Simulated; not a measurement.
**LaEuGe$_{4}$Ir$_{2}$: single-point calculation (part 1 of 2)**

The run: single-point calculation of LaEuGe$_{4}$Ir$_{2}$ (16 atoms in the cell). Method and program: DFT, revPBE, plane waves, PAW, spin-polarised.

The structure derives from a Materials Project entry. Figures and captions count atoms from 1; the log counts them from 0 in places.

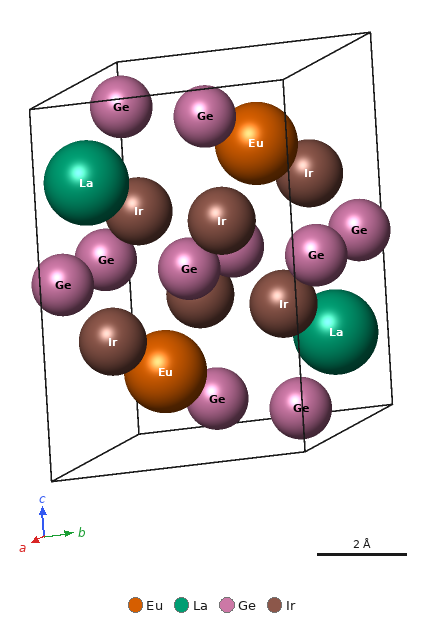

Figure 1. The input geometry (spheres-only view of the cell of the calculation, seen slightly off an axis). An atom can appear more than once, as a periodic image.

Key numbers

| quantity | value |
| --- | --- |
| outcome | converged |
| electrons treated | 236 |
| free energy | −112245.9238 eV |
| Fermi energy | 13.808 eV |
| gap on the k-point mesh | none (metallic) |
| net moment of the cell | −13.63 μB |
| integrated absolute moment | 13.97 μB |
| largest force (length of the vector) | 0.034 eV/Å |
| hardware | 8 threads of Intel Xeon (Granite Rapids), 32 GiB of memory available, shared host |
| wall time | 60 s (CPU time 7.3 min) |
| peak memory | 3.7 GiB |

Remarks

Settings chosen away from the usual ones: hamiltonian.xc set to revpbe (from pbe). Spin–orbit coupling is left out, which matters for Ir.

Input file
```yaml
crystal:
  lattice:
    - [4.425135307, -0.0040064684, 4.3526241367]
    - [4.4227912304, -0.0063449259, -4.3502458473]
    - [2.2018065867, 8.7346374763, 0.0029267411]
  atoms:
    - { symbol: Eu, position: [0.5693902743, 0.3199472999, 0.2151848434], spin: -6.0 }
    - { symbol: La, position: [0.0704026634, 0.8188918043, 0.2178078478] }
    - { symbol: Eu, position: [0.4318733395, 0.6804230679, 0.7819971215], spin: -6.0 }
    - { symbol: La, position: [0.9308706051, 0.1814845063, 0.7793826655] }
    - { symbol: Ge, position: [0.6048215714, 0.8536242694, 0.0787513208] }
    - { symbol: Ge, position: [0.0985892933, 0.3497833587, 0.0802785343] }
    - { symbol: Ge, position: [0.3964776027, 0.1467261032, 0.9184317739] }
    - { symbol: Ge, position: [0.9026664455, 0.6506005911, 0.916899126] }
    - { symbol: Ge, position: [0.251897455, 0.9993289304, 0.500676806] }
    - { symbol: Ge, position: [0.7474827984, 0.4994148765, 0.5000836026] }
    - { symbol: Ge, position: [0.7493725579, 0.0010270489, 0.4965101868] }
    - { symbol: Ge, position: [0.2537927339, 0.5009573449, 0.4970927624] }
    - { symbol: Ir, position: [0.4652308149, 0.214362403, 0.6413377888] }
    - { symbol: Ir, position: [0.964869246, 0.7147523519, 0.639338454] }
    - { symbol: Ir, position: [0.5360409703, 0.7860113779, 0.3558444191] }
    - { symbol: Ir, position: [0.0363976858, 0.2856015261, 0.3578414601] }
basis:
  ecutwfc: 420
kpoints:
  mp_grid: { grid: [4, 4, 4] }
hamiltonian:
  xc: revpbe
scf:
  occupations: { method: gaussian, width: 0.05 }
  lower_state_search: "off"
output:
  forces: true
  eigenvalues: true
  stress: true
magnetization:
  spin_polarized: true
```

Run as:
```bash
dft run input.yaml --threads 8 --pin off --max-ram 14336MiB --backend cpu --events-out ev --progress --plain --runs-dir out
```

Output
```
Warning: at least one further symmetry operation maps every atom of the structure, as the run holds it, onto an atom to within 3.19e-5 (fractional), and is not used: no operation is sought that the atoms, as the run holds them, miss by more than 2.00e-5, twice crystal.symmetry.tolerance (1.0e-5). The run uses 1 unitary operations. The run imposes no operation that its atoms and lattice do not hold. Figures that only the operations left out would make equal are not made equal, and some can differ by far more than the structure misses those operations by: interpolated phonon frequencies and what the tetrahedron methods give by atom among them (crystal.symmetry.tolerance lists what is known). If the more symmetric structure is meant (of a frozen-density pass: in the run whose state it reads), write the positions to more decimals or symmetrise them. If the atoms are displaced on purpose, the operation is rightly left out
Engine: dft, x86_64-unknown-linux-gnu
Pseudopotentials: kind: paw
Pseudopotential: Eu, paw, valence charge 17, recommended cutoff 420 eV (normal), Eu.paw
Pseudopotential: La, paw, valence charge 11, recommended cutoff 420 eV (normal), La.paw
Pseudopotential: Ge, paw, valence charge 14, recommended cutoff 420 eV (normal), Ge.paw
Pseudopotential: Ir, paw, valence charge 17, recommended cutoff 420 eV (normal), Ir.paw
Functional definition: revPBE
  parameter kappa = 1.245
  parameter beta = 0.06672455060314922
  exchange = pbe_x(kappa = kappa, mu = beta*pi^2/3)
  correlation = pbe_c(beta = beta)
Crystal: 16 atoms, lattice volume = 336.393 Å³
Basis set: ecut = 420 eV, 6607 PW (Γ), exchange–correlation on 90×90×128 points (8 copies of the dense FFT grid, shifted against one another)
Bands: 149, of which v1, the nominal top of the filled ones, is band 118 counted from 1 (117 counted from 0)
Symmetry: 1 space group operations
Space group: P1 (ITA 1), of the structure as read, at distance tolerance 7.0e-5 Å
Magnetic group: BNS 1.1 (UNI 1), of the structure as read, at distance tolerance 7.0e-5 Å
k-points: 36 of 64 (time reversal used)
Non-local potential: Eu, projectors of the file, l = 0: 3, l = 1: 2, l = 2: 2, l = 3: 3
Non-local potential: La, projectors of the file, l = 0: 3, l = 1: 2, l = 2: 2, l = 3: 3
Non-local potential: Ge, projectors of the file, l = 0: 2, l = 1: 2, l = 2: 3, l = 3: 1
Non-local potential: Ir, projectors of the file, l = 0: 3, l = 1: 2, l = 2: 2, l = 3: 1
PAW form: soft (Blöchl's): semilocal exchange-correlation on the pseudo side does not see the compensation charge
PAW frozen core: Eu, regenerated for the run's functional, and the local potential with it (the file was generated under x = pbe(κ = 0.804, μ = 0.2195149727645171), c = pbe(β = 0.06672455060314922))
PAW frozen core: La, regenerated for the run's functional, and the local potential with it (the file was generated under x = pbe(κ = 0.804, μ = 0.2195149727645171), c = pbe(β = 0.06672455060314922))
PAW frozen core: Ge, regenerated for the run's functional, and the local potential with it (the file was generated under x = pbe(κ = 0.804, μ = 0.2195149727645171), c = pbe(β = 0.06672455060314922))
PAW frozen core: Ir, regenerated for the run's functional, and the local potential with it (the file was generated under x = pbe(κ = 0.804, μ = 0.2195149727645171), c = pbe(β = 0.06672455060314922))
PAW one-centre angular grid: Eu, 590 points (default); XC on 64 Gauss nodes
PAW one-centre angular grid: La, 590 points (default); XC on 64 Gauss nodes
PAW one-centre angular grid: Ge, 590 points (default); XC on 64 Gauss nodes
PAW one-centre angular grid: Ir, 590 points (default); XC on 64 Gauss nodes
Initial density: superposition of atomic densities (chi_scale 0.1, normalization cell, long waves kept (reshape's long-wave potential 0.08 eV rms))
Starting moments: Σ|m| = 12 μB on 2 of 16 sites
Initial wavefunctions: pseudopotential atomic-orbital guess
Functional: x = revpbe(κ = 1.245, μ = 0.2195149727645171), c = pbe(β = 0.06672455060314922)
SCF iter   1: F=—  HF=-112244.190727 eV  |F-HF|=—  |Δ(HF+E_count)|=         —  Δρ=1.36e-1 (↑1.36e-1 ↓7.10e-2)  dr2=6.22e1  dr2_m=2.96e1  M=-11.503 μB ∫|m|=11.853 μB  β_m=1.00  ethr=3.10e-3  ⟨swp⟩=6.0  Hψ=35078  notcnv=0  defer=6
preconditioner: auto → Kerker (q_TF=auto, 2.572 Å⁻¹)  [metal: Δε(μ)=0.001 eV  Ē_g=14.273 eV  σ=0.050 eV  W_gap=0.02  n_scr=96 (ndim 8)  ℏωp=28.3 eV  f_vac=0.000  D(μ)=64.48/eV (n_scr^D=1148)]
spin=Collinear: Kerker preconditioning applied to the charge; magnetization (m = ρ↑ − ρ↓) channel mixes plain (no charge-response kernel on spin).
SCF iter   2: F=—  HF=-112240.047145 eV  |F-HF|=—  |Δ(HF+E_count)|=    4.14e0  Δρ=1.04e-1 (↑9.35e-2 ↓1.04e-1)  dr2=1.33e2  dr2_m=1.98e-1  M=-10.591 μB ∫|m|=10.851 μB  β_m=0.30  ethr=3.10e-3  ⟨swp⟩=3.4  Hψ=22807  notcnv=0  defer=1372
SCF iter   3: F=—  HF=-112242.688053 eV  |F-HF|=—  |Δ(HF+E_count)|=    2.64e0  Δρ=5.75e-2 (↑5.75e-2 ↓3.82e-2)  dr2=9.40e0  dr2_m=6.40e0  M=-12.795 μB ∫|m|=13.022 μB  β_m=1.00  ethr=3.10e-3  ⟨swp⟩=4.1  Hψ=26180  notcnv=0  defer=1291
SCF iter   4: F=—  HF=-112239.284629 eV  |F-HF|=—  |Δ(HF+E_count)|=    3.40e0  Δρ=1.28e-1 (↑1.71e-2 ↓1.28e-1)  dr2=8.32e1  dr2_m=1.16e1  M=-11.187 μB ∫|m|=11.550 μB  β_m=0.30  ethr=3.10e-3  ⟨swp⟩=2.4  Hψ=16607  notcnv=0  defer=1385
SCF iter   5: F=—  HF=-112243.620529 eV  |F-HF|=—  |Δ(HF+E_count)|=    4.34e0  Δρ=1.85e-1 (↑2.30e-2 ↓1.85e-1)  dr2=1.55e2  dr2_m=2.61e1  M=-10.103 μB ∫|m|=10.552 μB  β_m=0.30  ethr=3.10e-3  ⟨swp⟩=5.4  Hψ=22875  notcnv=0  defer=1487
SCF iter   6: F=—  HF=-112245.917537 eV  |F-HF|=—  |Δ(HF+E_count)|=    2.30e0  Δρ=7.94e-2 (↑2.71e-2 ↓7.94e-2)  dr2=1.00e1  dr2_m=8.45e0  M=-14.085 μB ∫|m|=14.376 μB  β_m=1.00  ethr=3.10e-3  ⟨swp⟩=4.4  Hψ=23142  notcnv=0  defer=1366
SCF iter   7: F=—  HF=-112245.112301 eV  |F-HF|=—  |Δ(HF+E_count)|=   8.05e-1  Δρ=4.45e-2 (↑4.76e-3 ↓4.45e-2)  dr2=7.33e0  dr2_m=1.47e0  M=-14.105 μB ∫|m|=14.432 μB  β_m=1.00  ethr=3.10e-3  ⟨swp⟩=3.1  Hψ=22097  notcnv=0  defer=1474
SCF iter   8: F=—  HF=-112245.282518 eV  |F-HF|=—  |Δ(HF+E_count)|=   1.70e-1  Δρ=2.60e-2 (↑3.51e-3 ↓2.60e-2)  dr2=2.97e0  dr2_m=4.73e-1  M=-14.032 μB ∫|m|=14.342 μB  β_m=0.30  ethr=3.10e-3  ⟨swp⟩=4.4  Hψ=21088  notcnv=0  defer=1440
Mixer restart at iter 8: flushing history
spin-set hold released at iteration 8 (site moments contracting): the magnetisation degrees of freedom join the quasi-Newton model from the next iteration; the mixer history was flushed
SCF iter   9: F=—  HF=-112245.563920 eV  |F-HF|=—  |Δ(HF+E_count)|=   2.81e-1  Δρ=2.40e-2 (↑3.03e-3 ↓2.40e-2)  dr2=1.90e0  dr2_m=5.12e-1  M=-13.223 μB ∫|m|=13.498 μB  β_m=0.28  ethr=1.26e-3  ⟨swp⟩=3.8  Hψ=16968  notcnv=0  defer=1453
SCF iter  10: F=—  HF=-112245.837231 eV  |F-HF|=—  |Δ(HF+E_count)|=   2.73e-1  Δρ=1.91e-2 (↑2.72e-3 ↓1.91e-2)  dr2=1.69e0  dr2_m=2.41e-1  M=-13.944 μB ∫|m|=14.254 μB  β_m=0.26  ethr=8.05e-4  ⟨swp⟩=2.6  Hψ=17627  notcnv=0  defer=1448
SCF iter  11: F=—  HF=-112245.908941 eV  |F-HF|=—  |Δ(HF+E_count)|=   7.17e-2  Δρ=1.28e-2 (↑2.07e-3 ↓1.28e-2)  dr2=8.24e-1  dr2_m=1.04e-1  M=-13.857 μB ∫|m|=14.166 μB  β_m=0.45  ethr=7.17e-4  ⟨swp⟩=2.6  Hψ=14250  notcnv=0  defer=1450
SCF iter  12: F=—  HF=-112245.928317 eV  |F-HF|=—  |Δ(HF+E_count)|=   1.94e-2  Δρ=1.14e-2 (↑1.09e-3 ↓1.14e-2)  dr2=4.71e-1  dr2_m=1.12e-1  M=-13.538 μB ∫|m|=13.847 μB  β_m=0.55  ethr=3.49e-4  ⟨swp⟩=3.2  Hψ=14684  notcnv=0  defer=1456
SCF iter  13: F=—  HF=-112245.932591 eV  |F-HF|=—  |Δ(HF+E_count)|=   4.27e-3  Δρ=1.22e-2 (↑7.26e-4 ↓1.22e-2)  dr2=5.75e-1  dr2_m=1.20e-1  M=-13.479 μB ∫|m|=13.793 μB  β_m=0.77  ethr=2.00e-4  ⟨swp⟩=2.1  Hψ=11717  notcnv=0  defer=1446
SCF iter  14: F=—  HF=-112245.930564 eV  |F-HF|=—  |Δ(HF+E_count)|=   2.03e-3  Δρ=7.61e-3 (↑3.20e-4 ↓7.61e-3)  dr2=2.29e-1  dr2_m=4.47e-2  M=-13.517 μB ∫|m|=13.839 μB  β_m=0.70  ethr=2.00e-4  ⟨swp⟩=1.4  Hψ=9424  notcnv=0  defer=1446
SCF iter  15: F=—  HF=-112245.924208 eV  |F-HF|=—  |Δ(HF+E_count)|=   6.36e-3  Δρ=1.49e-3 (↑1.41e-4 ↓1.49e-3)  dr2=9.71e-3  dr2_m=1.67e-3  M=-13.660 μB ∫|m|=13.990 μB  β_m=0.85  ethr=9.70e-5  ⟨swp⟩=2.0  Hψ=9627  notcnv=0  defer=1446
SCF iter  16: F=—  HF=-112245.923882 eV  |F-HF|=—  |Δ(HF+E_count)|=   3.26e-4  Δρ=8.52e-4 (↑7.11e-5 ↓8.52e-4)  dr2=3.19e-3  dr2_m=5.42e-4  M=-13.641 μB ∫|m|=13.973 μB  β_m=0.81  ethr=4.12e-6  ⟨swp⟩=1.2  Hψ=9570  notcnv=0  defer=1446
SCF iter  17: F=—  HF=-112245.923793 eV  |F-HF|=—  |Δ(HF+E_count)|=   8.81e-5  Δρ=6.31e-4 (↑3.41e-5 ↓6.31e-4)  dr2=1.77e-3  dr2_m=3.05e-4  M=-13.628 μB ∫|m|=13.961 μB  β_m=0.90  ethr=1.35e-6  ⟨swp⟩=1.4  Hψ=9456  notcnv=0  defer=1446
SCF iter  18: F=—  HF=-112245.923776 eV  |F-HF|=—  |Δ(HF+E_count)|=   1.79e-5  Δρ=4.09e-4 (↑2.08e-5 ↓4.09e-4)  dr2=7.39e-4  dr2_m=1.26e-4  M=-13.625 μB ∫|m|=13.958 μB  β_m=0.62  ethr=7.50e-7  ⟨swp⟩=1.2  Hψ=9383  notcnv=0  defer=1446
SCF iter  19: F=—  HF=-112245.923744 eV  |F-HF|=—  |Δ(HF+E_count)|=   3.12e-5  Δρ=2.16e-5 (↑1.18e-5 ↓2.16e-5)  dr2=5.21e-6  dr2_m=4.99e-7  M=-13.630 μB ∫|m|=13.965 μB  β_m=0.68  ethr=3.13e-7  ⟨swp⟩=1.2  Hψ=9429  notcnv=0  defer=1446
SCF iter  20: F=—  HF=-112245.923829 eV  |F-HF|=—  |Δ(HF+E_count)|=   8.43e-5  Δρ=1.26e-4 (↑6.29e-6 ↓1.26e-4)  dr2=6.27e-5  dr2_m=1.21e-5  M=-13.632 μB ∫|m|=13.966 μB  β_m=0.68  ethr=2.21e-9  ⟨swp⟩=2.3  Hψ=18662  notcnv=0  defer=1446
SCF iter  21: F=—  HF=-112245.923827 eV  |F-HF|=—  |Δ(HF+E_count)|=   1.66e-6  Δρ=5.06e-5 (↑4.82e-6 ↓5.06e-5)  dr2=1.23e-5  dr2_m=1.97e-6  M=-13.630 μB ∫|m|=13.964 μB  β_m=0.49  ethr=2.21e-9  ⟨swp⟩=2.1  Hψ=16658  notcnv=0  defer=1446
SCF iter  22: F=—  HF=-112245.923826 eV  |F-HF|=—  |Δ(HF+E_count)|=   3.99e-7  Δρ=2.08e-5 (↑1.97e-6 ↓2.08e-5)  dr2=1.86e-6  dr2_m=3.58e-7  M=-13.630 μB ∫|m|=13.965 μB  β_m=0.74  ethr=2.21e-9  ⟨swp⟩=1.2  Hψ=9440  notcnv=0  defer=1446
SCF iter  23: F=-112245.923826 eV  HF=-112245.923826 eV  |F-HF|=8.40e-8  |Δ(HF+E_count)|=   5.78e-8  Δρ=4.31e-6 (↑8.57e-7 ↓4.31e-6)  dr2=8.88e-8  dr2_m=1.43e-8  M=-13.631 μB ∫|m|=13.965 μB  ethr=4.24e-11  ⟨swp⟩=13.8  Hψ=61085  notcnv=0
SCF 1 converged in 23 iterations: F = -112245.923826 eV  dr2 = 8.88e-8
  greatest PAW one-centre occupation: 1.000 electrons in one spin orbital (limit 2), on the Ir atom at site 14 (counted from 0), in its partial waves of l = 0
```

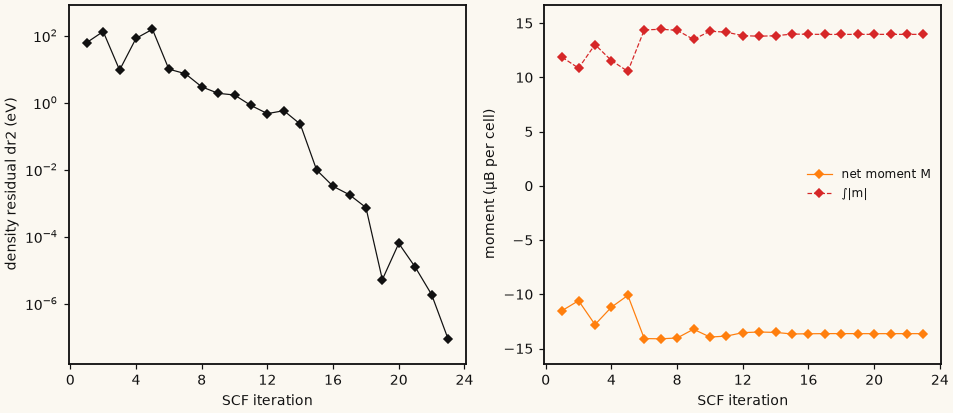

Figure 2. Convergence of the self-consistent field: density residual dr2 and magnetic moment against the SCF iteration. The residual falls unevenly and jumps up by a factor of two or more 3 times on the way down. The net moment goes from −11.5 to −13.6 μB per cell.

```
SCF converged after 23 iterations
Magnetization: -13.6306 μB (111.1847 up, 124.8153 down)
Absolute magnetization: 13.9675 μB (∫|ρ↑−ρ↓|, with the PAW one-centre terms)
Spin contamination: 0.2376 ħ² per cell (⟨S²⟩ above its minimum at these occupations)
Per-site moments (μB) at R_I (Å): [(-6.694667566525296, 1.3512930293514436), (0.008589293354114683, 1.3504439361320524), (-6.694579899426126, 1.3513199774140043), (0.008588945939015243, 1.35047378811437), (0.0038702947691169106, 0.9986730876428701), (0.00512421531385774, 1.0005784839928384), (0.003868884921027579, 0.9986761584735254), (0.005126723415574246, 1.000570719024276), (0.0010545945273616741, 1.0340657617216036), (0.0013742892303411883, 1.034385263836989), (0.0010536350502627551, 1.0340819389887392), (0.0013745084329415131, 1.0343876147552526), (0.005856427814893543, 0.9986761584735254), (0.012912349177521905, 1.000570719024276), (0.0058538517171345126, 0.9986730876428701), (0.01291791551787534, 1.0005784839928384)]
Free energy (F): -112245.923826 eV
Harris-Foulkes:  -112245.923826 eV  (|F-HF|=8.40e-8)
Internal energy: -112245.913115 eV  (E = F + TS)
E sigma→0 (E₀):  -112245.918471 eV
Entropy (-TS):   -0.010711 eV (-0.669 meV/atom)
Fermi energy:    13.807501 eV
```
